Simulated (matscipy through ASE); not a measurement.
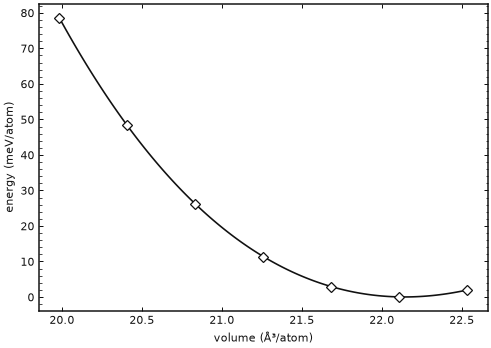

The picture above shows the energy against volume for Si, space group I4/mmm (No. 139).

Cell as given: a = 5.081 Å, b = 5.081 Å, c = 5.081 Å, α = 98.23°, β = 98.23°, γ = 135.53°; 4 atoms.

Calculation (matscipy through ASE ASE 3.29.0, matscipy 1.3.0): interatomic potential or force field; energies at scaled volumes of the given cell, shape and fractions fixed unless a setting frees them, counted from the fit's minimum, third-order Birch-Murnaghan fit.

- method: Stillinger-Weber
- potentials: RLC_Vink_JNCS_282_746_Si

### Give the fitted equation-of-state parameters.

A third-order Birch–Murnaghan fit gives V0 = 22.14 Å³/atom, B0 = 94.2 GPa and B′ = 6.0.

Note: shape and atomic fractions are frozen while scaling, which makes layered, chain and framework solids too stiff.

The computed values:

| volume (Å³/atom) | energy (meV/atom) |
| --- | --- |
| 19.98 | 78.67 |
| 20.41 | 48.33 |
| 20.83 | 26.22 |
| 21.26 | 11.38 |
| 21.68 | 2.93 |
| 22.11 | 0.03 |
| 22.53 | 1.95 |

The calculation behind this needed 0.83 s (wall time) on one thread of Arm Neoverse V2. The host was shared, so the time is rough.
